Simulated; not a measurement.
# Ba on the Zn site in ZnO: how the atoms around it move

Ba on the Zn site in ZnO, a crystal with space group P6₃mc: charge state +1, in a supercell of 72 atoms whose total spin moment was set to 1 μB. The atoms were relaxed with r²SCAN.

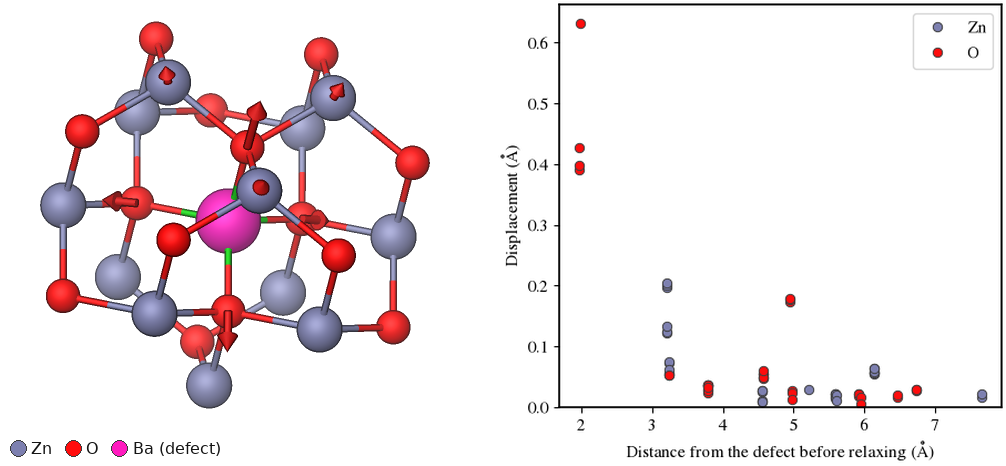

Left: the surroundings of the defect before relaxing, with arrows 2 times as long as the displacements. Right: how far each other atom moves.

The nearest neighbours of the Ba atom are four O. Their distance from it grows from 1.97 to 2.43 Å on average. Ba itself leaves the site's centre by 0.13 Å. The largest displacement of another atom is 0.63 Å; beyond 4.9 Å, half the shortest distance between a defect and its periodic image, no atom moves by more than 0.18 Å.

Measured cost: 8.4 min on 4 threads of Arm Neoverse V2, shared host (relaxation of atoms, r2SCAN, spin-polarised, BaZn35O36, 72 atoms, charge +1, k-mesh 1×1×1, cutoff 500 eV).
